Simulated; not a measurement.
# Cu₂SnHgS₄ in the zone of its parent lattice

Cu₂SnHgS₄, tetragonal, space group I4̄2m (No. 121), a = 5.580 Å and c = 10.860 Å. Its primitive cell is four times as large as that of a simpler lattice with two atoms a cell, if the elements that take turns on its sites are counted as one. Each dot is a state; its area is the share of a small-cell state that it holds at that k. Taken from an LDA calculation by the program (a plane-wave cutoff of 420 eV and 6 × 6 × 6 k-points). Zero is the Fermi level. Labels are those of the small cell's zone, taken as ideal and cubic; the true cell departs from that a little, so points that a cubic lattice makes alike can differ here.

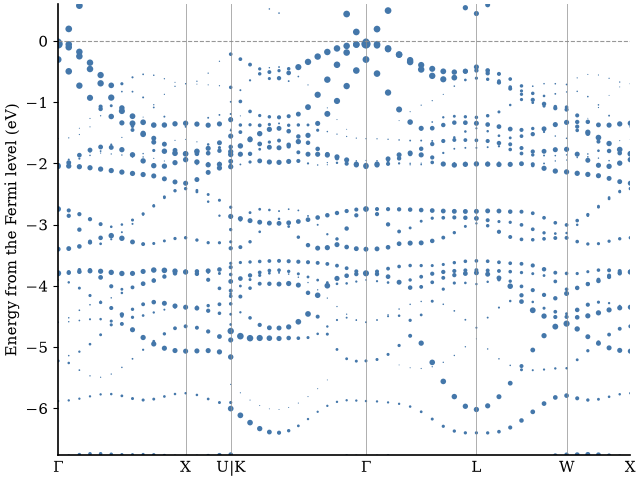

Between −5.0 eV and the Fermi level, 2 % of the weight lies in levels that hold at least 0.8 of a state (levels at one energy counted together), and 75 % in levels under half. So most of the filled weight in this range is shared among several levels. Deeper bands aren't counted, and may be mixed less or more.

Counted by oxidation states this would be a semiconductor: LDA makes gaps too small and may have closed this one, or nearly so. Spin–orbit coupling is left out; it splits the Hg 5d level in two, over 1 eV apart.

Run time: 33 s on 4 threads of Intel Xeon Platinum 8375C at 2.90GHz (Ice Lake), shared host (SCF, states at listed k-points, bands and DOS, LDA, Cu2SnHgS4, 8 atoms, k-mesh 6×6×6, cutoff 420 eV, dense mesh 10×10×10).
